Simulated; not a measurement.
C₂H₈NSi: molecular dynamics (part 1 of 2)

System: C₂H₈NSi, multiplicity 2, SMILES CN(C)[SiH2].
Method: UKS revPBE/6-31G*.

The geometry comes from this level: PBE0-D4/def2-TZVP.

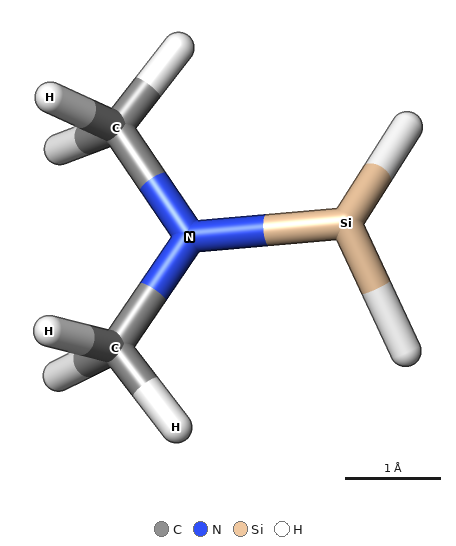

Fig. 1: The starting structure (stick view, seen at a tilt).

Input:
```yaml
crystal:
  periodic: [false, false, false]
  atoms:
    - {symbol: C, position_ang: [-0.374340, 1.052125, -0.802338]}
    - {symbol: N, position_ang: [-0.051955, -0.102348, -0.002787]}
    - {symbol: C, position_ang: [1.123312, 0.061853, 0.814412]}
    - {symbol: Si, position_ang: [-1.205791, -1.345200, 0.305153]}
    - {symbol: H, position_ang: [0.455586, 1.292108, -1.478814]}
    - {symbol: H, position_ang: [-0.569558, 1.941737, -0.187280]}
    - {symbol: H, position_ang: [-1.259073, 0.859533, -1.411774]}
    - {symbol: H, position_ang: [1.019283, 0.889764, 1.529658]}
    - {symbol: H, position_ang: [1.998306, 0.273378, 0.187038]}
    - {symbol: H, position_ang: [1.327067, -0.850403, 1.377920]}
    - {symbol: H, position_ang: [-1.956297, -1.558672, -0.970509]}
    - {symbol: H, position_ang: [-0.429538, -2.569173, 0.673322]}
basis:
  gaussian: {orbitals: "6-31G*"}
magnetization: {spin_polarized: true, initial_magnetization: 1}
hamiltonian: {xc: {name: revPBE}}
md: {timestep: 2 fs, n_steps: 30, ensemble: nvt_langevin, temperature: 700, initial_velocities: maxwell_boltzmann, friction: 0.01, seed: 602}
```

Launch command:
```bash
dft run in.yaml --threads 4 --pin off --events-out ev --progress --plain --max-ram 10444MiB
```

The program's output:
```
Functional definition: revPBE
  name "revPBE"
  cite "Zhang & Yang, Phys. Rev. Lett. 80, 890 (1998) doi:10.1103/PhysRevLett.80.890"
  cite "Perdew, Burke & Ernzerhof, Phys. Rev. Lett. 77, 3865 (1996) doi:10.1103/PhysRevLett.77.3865"
  parameter kappa = 1.245
  parameter beta = 0.06672455060314922
  exchange = pbe_x(kappa = kappa, mu = beta*pi^2/3)
  correlation = pbe_c(beta = beta)
1076 factors; their error is unknown
mean field evaluation 1: about -11559.1047 eV, gradient 4.2e1 eV
mean field evaluation 2: about -11519.6038 eV, gradient 9.2e1 eV
mean field evaluation 4: about -11567.4376 eV, gradient 6.7e0 eV
mean field evaluation 8: about -11567.6125 eV, gradient 1.7e-1 eV
mean field evaluation 16: about -11567.5281 eV, gradient 1.0e-4 eV
mean field -11567.52811624 eV, -425.0988175196 hartree, gradient 2.6e-5 eV, S^2 0.751698; 0 other end points of the search recorded, 0 dependent functions left out
the calculation of the forces begins
reference -11567.52815533 eV, -425.0988189561 hartree; 21, 20 occupied and 59, 60 virtual orbitals, 1076 factors
md step     0: t =     0.00 fs  T =   641.7 K  F+E_penalty+E_count = -11567.52811624 eV  E_kin = 0.995302 eV  (29 SCF iters)
these checks for a lower state are left out or cut short: starts, cluster_reference, orbital_swaps, neighbouring_geometries, increment
1076 factors; their error is unknown
mean field -11566.96948391 eV, -425.0782881601 hartree, gradient 1.2e-5 eV, S^2 0.751662; 0 other end points of the search recorded, 0 dependent functions left out
the calculation of the forces begins
reference -11566.96952361 eV, -425.0782896191 hartree; 21, 20 occupied and 59, 60 virtual orbitals, 1076 factors
md step     1: t =     2.00 fs  T =   348.9 K  F+E_penalty+E_count = -11566.96948391 eV  E_kin = 0.541155 eV  (33 SCF iters)
[... from here on the SCF iterations and repeated set-up lines of each step are left out, up to the last step ...]
md step     2: t =     4.00 fs  T =   286.5 K  F+E_penalty+E_count = -11566.92606524 eV  E_kin = 0.444348 eV  (33 SCF iters)
md step     3: t =     6.00 fs  T =   384.4 K  F+E_penalty+E_count = -11567.00367007 eV  E_kin = 0.596302 eV  (32 SCF iters)
md step     4: t =     8.00 fs  T =   236.4 K  F+E_penalty+E_count = -11566.79259055 eV  E_kin = 0.366651 eV  (31 SCF iters)
md step     5: t =    10.00 fs  T =   372.9 K  F+E_penalty+E_count = -11567.05549967 eV  E_kin = 0.578400 eV  (32 SCF iters)
md step     6: t =    12.00 fs  T =   424.6 K  F+E_penalty+E_count = -11567.07815371 eV  E_kin = 0.658560 eV  (32 SCF iters)
md step     7: t =    14.00 fs  T =   294.4 K  F+E_penalty+E_count = -11566.92853938 eV  E_kin = 0.456655 eV  (33 SCF iters)
md step     8: t =    16.00 fs  T =   372.4 K  F+E_penalty+E_count = -11567.02409838 eV  E_kin = 0.577614 eV  (32 SCF iters)
md step     9: t =    18.00 fs  T =   309.3 K  F+E_penalty+E_count = -11566.90594612 eV  E_kin = 0.479764 eV  (32 SCF iters)
md step    10: t =    20.00 fs  T =   318.5 K  F+E_penalty+E_count = -11566.82470811 eV  E_kin = 0.494069 eV  (34 SCF iters)
md step    11: t =    22.00 fs  T =   556.8 K  F+E_penalty+E_count = -11567.34987863 eV  E_kin = 0.863590 eV  (33 SCF iters)
md step    12: t =    24.00 fs  T =   426.4 K  F+E_penalty+E_count = -11566.82046443 eV  E_kin = 0.661446 eV  (34 SCF iters)
md step    13: t =    26.00 fs  T =   530.1 K  F+E_penalty+E_count = -11567.06850616 eV  E_kin = 0.822251 eV  (32 SCF iters)
md step    14: t =    28.00 fs  T =   494.8 K  F+E_penalty+E_count = -11566.85672396 eV  E_kin = 0.767530 eV  (33 SCF iters)
md step    15: t =    30.00 fs  T =   393.5 K  F+E_penalty+E_count = -11566.73229899 eV  E_kin = 0.610375 eV  (33 SCF iters)
md step    16: t =    32.00 fs  T =   541.1 K  F+E_penalty+E_count = -11566.95370896 eV  E_kin = 0.839270 eV  (32 SCF iters)
md step    17: t =    34.00 fs  T =   441.6 K  F+E_penalty+E_count = -11566.65179306 eV  E_kin = 0.684986 eV  (34 SCF iters)
md step    18: t =    36.00 fs  T =   402.1 K  F+E_penalty+E_count = -11566.65979055 eV  E_kin = 0.623776 eV  (33 SCF iters)
md step    19: t =    38.00 fs  T =   430.9 K  F+E_penalty+E_count = -11566.73516251 eV  E_kin = 0.668403 eV  (33 SCF iters)
md step    20: t =    40.00 fs  T =   561.0 K  F+E_penalty+E_count = -11566.85685966 eV  E_kin = 0.870160 eV  (33 SCF iters)
md step    21: t =    42.00 fs  T =   494.8 K  F+E_penalty+E_count = -11566.64032007 eV  E_kin = 0.767561 eV  (33 SCF iters)
md step    22: t =    44.00 fs  T =   630.7 K  F+E_penalty+E_count = -11566.90226289 eV  E_kin = 0.978276 eV  (32 SCF iters)
md step    23: t =    46.00 fs  T =   527.5 K  F+E_penalty+E_count = -11566.70064446 eV  E_kin = 0.818194 eV  (33 SCF iters)
md step    24: t =    48.00 fs  T =   554.5 K  F+E_penalty+E_count = -11566.72429613 eV  E_kin = 0.860119 eV  (34 SCF iters)
md step    25: t =    50.00 fs  T =   567.2 K  F+E_penalty+E_count = -11566.77100077 eV  E_kin = 0.879767 eV  (32 SCF iters)
md step    26: t =    52.00 fs  T =   543.4 K  F+E_penalty+E_count = -11566.79409187 eV  E_kin = 0.842877 eV  (33 SCF iters)
md step    27: t =    54.00 fs  T =   565.9 K  F+E_penalty+E_count = -11566.79361619 eV  E_kin = 0.877805 eV  (33 SCF iters)
md step    28: t =    56.00 fs  T =   387.6 K  F+E_penalty+E_count = -11566.69582203 eV  E_kin = 0.601142 eV  (33 SCF iters)
md step    29: t =    58.00 fs  T =   369.9 K  F+E_penalty+E_count = -11566.63604436 eV  E_kin = 0.573762 eV  (32 SCF iters)
these checks for a lower state are left out or cut short: starts, cluster_reference, orbital_swaps, neighbouring_geometries, increment
1076 factors; their error is unknown
mean field -11566.73317162 eV, -425.0696038436 hartree, gradient 1.0e-5 eV, S^2 0.751656; 0 other end points of the search recorded, 0 dependent functions left out
the calculation of the forces begins
reference -11566.73321234 eV, -425.0696053402 hartree; 21, 20 occupied and 59, 60 virtual orbitals, 1076 factors
1076 factors; their error is unknown
mean field evaluation 256: about -11565.6487 eV, gradient 1.5e1 eV
mean field -11566.73317162 eV, -425.0696038436 hartree, gradient 2.9e-5 eV, S^2 0.751656; 1 other end points of the search recorded, 0 dependent functions left out
the calculation of the forces begins
reference -11566.73321234 eV, -425.0696053402 hartree; 21, 20 occupied and 59, 60 virtual orbitals, 1076 factors
md step    30: t =    60.00 fs  T =   413.1 K  F+E_penalty+E_count = -11566.73317162 eV  E_kin = 0.640767 eV  (32 SCF iters)
```

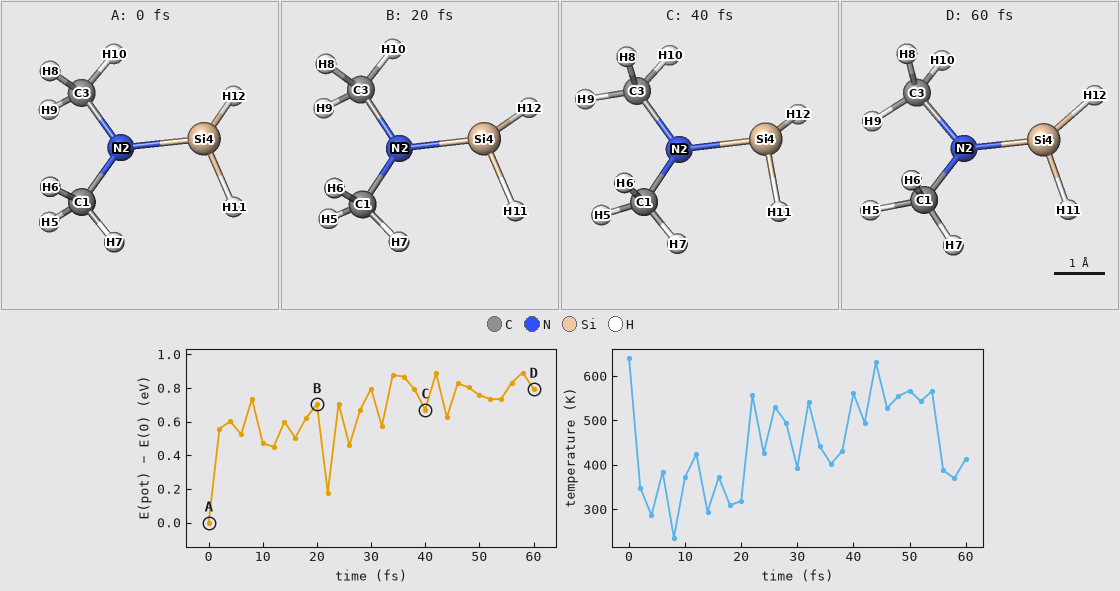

Fig. 2: Frames of the molecular dynamics (ball-and-stick, seen at a tilt) above the curves, on which the letters mark them. The trajectory kept here has 31 frames over 60 fs. The temperature starts at 642 K, ranges from 236 to 642 K and averages 489 K over the second half. The potential energy ends 0.795 eV above its first value. After an unweighted best fit of the last frame on the first, the root-mean-square displacement is 0.38 Å, and H12 has moved furthest (0.69 Å).

```
Total energy: -11566.73321234 eV, -425.0696053402 hartree
Atom 0 at    -0.182989     1.088952    -0.689158 Å, force     0.102568     2.025208     1.313341 eV/Å
Atom 1 at     0.092870    -0.126865     0.112301 Å, force     2.318664     1.946899     0.557275 eV/Å
Atom 2 at     1.108616     0.266541     1.149471 Å, force     0.609968    -1.949136    -0.105436 eV/Å
Atom 3 at    -1.259951    -1.141944     0.364914 Å, force    -1.848989    -0.577943     0.361099 eV/Å
Atom 4 at     0.779360     1.742004    -0.968817 Å, force    -1.529405    -1.643260     0.407377 eV/Å
Atom 5 at    -0.831889     1.831553    -0.026771 Å, force     0.819739    -0.978043    -1.389444 eV/Å
Atom 6 at    -0.712718     0.784612    -1.584077 Å, force    -0.364175     0.231623    -0.579222 eV/Å
Atom 7 at     0.742141     0.734066     2.110060 Å, force    -0.065517     0.516405    -0.978891 eV/Å
Atom 8 at     1.857793     0.861102     0.523486 Å, force    -0.394856    -0.472289     1.499688 eV/Å
Atom 9 at     1.569822    -0.702052     1.561512 Å, force    -0.072927     0.985055    -0.724651 eV/Å
Atom 10 at    -1.783752    -1.318538    -1.017856 Å, force    -0.194880    -0.188818    -0.262971 eV/Å
Atom 11 at    -1.158994    -2.499998     1.029918 Å, force     0.619809     0.104299    -0.098165 eV/Å
Dipole moment:     0.259787     0.234672     0.040307 e Å
```

Trajectory as extended XYZ (Å, eV, eV/Å), 31 frames, from step=0 to step=30:
```
12
Properties=species:S:1:pos:R:3:forces:R:3 step=0 time_fs=0.0 energy=-11567.52812 temperature=641.7
C    -0.3743    1.0521   -0.8023   -0.1055   0.2251  -0.1705
N    -0.0520   -0.1023   -0.0028    0.3059   0.0620  -0.2460
C     1.1233    0.0619    0.8144    0.2316   0.0023   0.1931
Si   -1.2058   -1.3452    0.3052   -0.8306  -0.4472   0.4965
H     0.4556    1.2921   -1.4788    0.2961   0.1047  -0.2504
H    -0.5696    1.9417   -0.1873   -0.0741   0.3424   0.2059
H    -1.2591    0.8595   -1.4118   -0.2993  -0.0439  -0.2196
H     1.0193    0.8898    1.5297   -0.0139   0.3023   0.2708
H     1.9983    0.2734    0.1870    0.3296   0.0830  -0.2144
H     1.3271   -0.8504    1.3779    0.0907  -0.3020   0.2010
H    -1.9563   -1.5587   -0.9705   -0.0990  -0.0759  -0.2775
H    -0.4295   -2.5692    0.6733    0.1685  -0.2528   0.0111
12
Properties=species:S:1:pos:R:3:forces:R:3 step=1 time_fs=2.0 energy=-11566.96948 temperature=348.9
C    -0.3690    1.0427   -0.7827    0.8493  -0.7947  -4.6696
N    -0.0528   -0.0991    0.0005    0.6824  -0.3781  -0.3194
C     1.1339    0.0704    0.8273   -0.9674  -0.9139  -1.4431
Si   -1.2041   -1.3411    0.2998   -1.2043  -0.8535   0.2074
H     0.5557    1.3262   -1.5608   -1.9181  -0.4822   1.7866
H    -0.6226    1.8762   -0.2204   -0.2665   2.3409   1.5136
H    -1.2773    0.8775   -1.4751    1.0847  -0.1209   0.7971
H     0.9604    0.8474    1.4905   -0.0037   2.1141   1.8234
H     2.0018    0.2433    0.2293    1.0374   0.4532  -0.8164
H     1.3037   -0.8182    1.3641    0.3330  -1.5458   1.0939
H    -2.0116   -1.5562   -0.9760    0.1971   0.0562   0.1177
H    -0.5250   -2.6431    0.6779    0.1761   0.1248  -0.0911
12
Properties=species:S:1:pos:R:3:forces:R:3 step=2 time_fs=4.0 energy=-11566.92606 temperature=286.5
C    -0.3604    1.0315   -0.7764    0.3490   1.0058  -4.4721
N    -0.0520   -0.0970    0.0068    1.1074  -0.6003  -0.4066
C     1.1390    0.0754    0.8367   -0.8694  -0.1683   0.0570
Si   -1.2006   -1.3376    0.2972   -1.5727  -1.1549   0.1236
H     0.5851    1.3348   -1.5843   -2.1501  -0.5353   2.2104
H    -0.6763    1.8912   -0.2020    0.3122   0.9774   0.5520
H    -1.2529    0.8866   -1.5104    1.1736  -0.2997   1.0349
H     0.8911    0.8932    1.5267    0.7378   0.3207   0.3389
H     2.0494    0.2338    0.2425    0.0681   0.4042  -0.1675
H     1.2823   -0.8444    1.3902    0.2129  -0.4495   0.5812
H    -2.0572   -1.5474   -0.9688    0.3926   0.1398   0.3120
H    -0.6081   -2.6938    0.6848    0.2386   0.3600  -0.1637
12
Properties=species:S:1:pos:R:3:forces:R:3 step=3 time_fs=6.0 energy=-11567.00367 temperature=384.4
C    -0.3506    1.0266   -0.7840   -0.2173   2.3920  -2.1233
N    -0.0473   -0.0975    0.0137    1.3933  -0.5368  -0.5237
C     1.1409    0.0803    0.8472   -0.6518  -0.0779   1.4446
Si   -1.1968   -1.3348    0.2951   -1.6698  -1.3344   0.4231
H     0.5276    1.3136   -1.5296   -1.1041  -0.1751   1.5914
H    -0.7157    1.9317   -0.1670    0.8794  -0.6386  -0.5836
H    -1.1871    0.8786   -1.5105    0.1145  -0.4624   0.4461
H     0.8371    0.9536    1.5774    1.3668  -1.1689  -0.8778
H     2.0991    0.2379    0.2516   -0.9440   0.2388   0.5164
H     1.2561   -0.8884    1.4333    0.1732   1.0462  -0.2321
H    -2.0827   -1.5448   -0.9346    0.3445   0.1848   0.1256
H    -0.6803   -2.7318    0.6886    0.3152   0.5322  -0.2066
12
Properties=species:S:1:pos:R:3:forces:R:3 step=4 time_fs=8.0 energy=-11566.79259 temperature=236.4
C    -0.3425    1.0317   -0.7990   -3.0412   1.2922   2.9398
N    -0.0386   -0.1001    0.0187    1.4001  -0.3039  -0.6673
C     1.1413    0.0871    0.8638   -0.7408  -0.5520   1.7903
Si   -1.1944   -1.3327    0.2933   -1.4099  -1.3230   0.9716
H     0.4227    1.2819   -1.4157    3.2439   1.2813  -1.7670
H    -0.7251    1.9440   -0.1458    0.9010  -1.1004  -1.0413
H    -1.1272    0.8506   -1.4936   -1.3863  -0.5927  -0.6496
H     0.8297    0.9585    1.6053    1.3567  -1.2305  -1.0137
H     2.1104    0.2473    0.2810   -1.0069   0.1702   0.5855
H     1.2361   -0.9026    1.4696    0.2447   1.5598  -0.5827
H    -2.0843   -1.5538   -0.8863    0.0324   0.2058  -0.3848
H    -0.7347   -2.7552    0.6782    0.4064   0.5933  -0.1807
12
Properties=species:S:1:pos:R:3:forces:R:3 step=5 time_fs=10.0 energy=-11567.05550 temperature=372.9
C    -0.3462    1.0412   -0.8041   -3.0484  -0.0274   2.6774
N    -0.0270   -0.1030    0.0216    1.1594  -0.0733  -0.6461
C     1.1387    0.0916    0.8883   -0.8670  -0.9186   0.8146
Si   -1.1931   -1.3301    0.2931   -1.0635  -1.0966   1.4416
H     0.4420    1.2962   -1.3797    3.3439   1.2943  -2.0484
H    -0.6983    1.9172   -0.1619    0.3653  -0.4675  -0.6359
H    -1.1308    0.7958   -1.5017   -0.8438  -0.1852  -0.3838
H     0.8749    0.9090    1.6032    0.6892  -0.0203  -0.1254
H     2.0787    0.2663    0.3228   -0.2226   0.1804   0.1180
H     1.2376   -0.8593    1.4835    0.3097   0.6700  -0.2135
H    -2.0729   -1.5675   -0.8484   -0.3419   0.2034  -0.9227
H    -0.7629   -2.7544    0.6567    0.5197   0.4408  -0.0758
12
Properties=species:S:1:pos:R:3:forces:R:3 step=6 time_fs=12.0 energy=-11567.07815 temperature=424.6
C    -0.3611    1.0502   -0.8010    1.3136  -1.4459  -2.3131
N    -0.0125   -0.1050    0.0226    0.7671   0.2089  -0.4697
C     1.1331    0.0954    0.9167   -0.6722  -1.1797  -1.7953
Si   -1.1927   -1.3281    0.2947   -1.0244  -0.7941   1.3890
H     0.5804    1.3554   -1.4205   -1.2981  -0.2686   0.6853
H    -0.6577    1.8771   -0.2100   -0.6125   1.4309   0.8148
H    -1.1733    0.7378   -1.5293    0.6367   0.5461   0.5900
H     0.9526    0.8553    1.5938   -0.4225   2.3304   1.7545
H     2.0445    0.3006    0.3681    0.6077   0.1227  -0.4760
H     1.2540   -0.7835    1.4962    0.4415  -1.3780   0.7604
H    -2.0687   -1.5782   -0.8446   -0.3691   0.2496  -0.9822
H    -0.7778   -2.7428    0.6353    0.6321   0.1778   0.0424
12
Properties=species:S:1:pos:R:3:forces:R:3 step=7 time_fs=14.0 energy=-11566.92854 temperature=294.4
C    -0.3717    1.0535   -0.8062    2.4739  -1.4101  -2.7258
N     0.0040   -0.1039    0.0207    0.3610   0.2971  -0.1881
C     1.1271    0.0965    0.9392   -0.3987   0.0560  -0.9901
Si   -1.1945   -1.3270    0.2978   -1.2185  -0.6141   0.8088
H     0.6617    1.3980   -1.4323   -2.5554  -0.7311   1.1405
H    -0.6479    1.8955   -0.2224   -0.6869   1.2586   0.7615
H    -1.1901    0.7041   -1.5396    1.0758   0.8446   0.8172
H     1.0139    0.8865    1.6466   -0.6505   1.3306   0.8497
H     2.0343    0.3403    0.4006    0.6952  -0.0355  -0.6264
H     1.2950   -0.7649    1.5375    0.2546  -1.4029   0.5430
H    -2.0722   -1.5818   -0.8802   -0.0213   0.3626  -0.5000
H    -0.7819   -2.7393    0.6114    0.6707   0.0441   0.1098
12
Properties=species:S:1:pos:R:3:forces:R:3 step=8 time_fs=16.0 energy=-11567.02410 temperature=372.4
C    -0.3753    1.0504   -0.8214    2.6490   0.9863  -0.1169
N     0.0175   -0.1003    0.0172    0.0728   0.0847   0.1892
C     1.1194    0.0964    0.9579    0.8981   1.1317   1.1207
Si   -1.1974   -1.3278    0.3022   -1.3856  -0.5563   0.0852
H     0.6503    1.4023   -1.4079   -2.3999  -0.6962   0.8646
H    -0.6671    1.9681   -0.1909   -0.0489  -0.9946  -0.7412
H    -1.1635    0.6959   -1.5207    0.3103   0.5903   0.1111
H     1.0342    0.9766    1.7370   -0.5190  -1.1158  -1.1353
H     2.0525    0.3760    0.4048   -0.2499  -0.3086  -0.0141
H     1.3498   -0.8084    1.5863   -0.3415   0.3639  -0.6426
H    -2.0761   -1.5757   -0.9388    0.3980   0.4461   0.1639
H    -0.7640   -2.7413    0.5885    0.6166   0.0685   0.1154
12
Properties=species:S:1:pos:R:3:forces:R:3 step=9 time_fs=18.0 energy=-11566.90595 temperature=309.3
C    -0.3688    1.0495   -0.8375    1.5755   1.5693   2.8359
N     0.0276   -0.0969    0.0137   -0.0877  -0.2363   0.5927
C     1.1131    0.1021    0.9803    1.7198   1.2083   1.2514
Si   -1.2008   -1.3288    0.3077   -1.3052  -0.5041  -0.4285
H     0.5543    1.3758   -1.3498   -0.2071   0.0744  -0.4741
H    -0.6967    1.9948   -0.1825    0.2182  -1.6585  -1.1581
H    -1.1305    0.7028   -1.4863   -1.0176  -0.0218  -1.0807
H     1.0192    1.0325    1.7855   -0.3837  -1.9350  -1.6713
H     2.0665    0.3988    0.4000   -0.9222  -0.4653   0.5820
H     1.3847   -0.8449    1.6137   -0.7151   1.3576  -1.1630
H    -2.0728   -1.5518   -0.9915    0.6340   0.4249   0.6345
H    -0.7279   -2.7436    0.5710    0.4911   0.1865   0.0792
12
Properties=species:S:1:pos:R:3:forces:R:3 step=10 time_fs=20.0 energy=-11566.82471 temperature=318.5
C    -0.3510    1.0520   -0.8447   -3.9816  -0.9390   4.6888
N     0.0365   -0.0940    0.0107   -0.1800  -0.5714   0.8305
C     1.1135    0.1139    1.0042    1.3411   0.8972   0.3331
Si   -1.2054   -1.3301    0.3138   -0.9350  -0.3034  -0.7075
H     0.4529    1.3535   -1.3088    4.7305   1.8442  -3.2814
H    -0.7209    1.9474   -0.2195    0.1538  -0.8966  -0.5872
H    -1.1405    0.7034   -1.4894   -0.4448   0.0666  -0.6974
H     0.9809    1.0189    1.7662   -0.2519  -1.5530  -1.1672
H     2.0506    0.4101    0.4111   -0.7026  -0.3585   0.6360
H     1.3929   -0.8390    1.6039   -0.6925   1.2486  -0.9023
H    -2.0442   -1.5074   -1.0248    0.6094   0.3022   0.7946
H    -0.6831   -2.7405    0.5505    0.3536   0.2630   0.0601
```

Run time: the run behind this (12 atoms in its input) took 25 s of wall time on 4 threads of AMD EPYC 9R14. The host was shared, so the time is rough. The program was a development build.
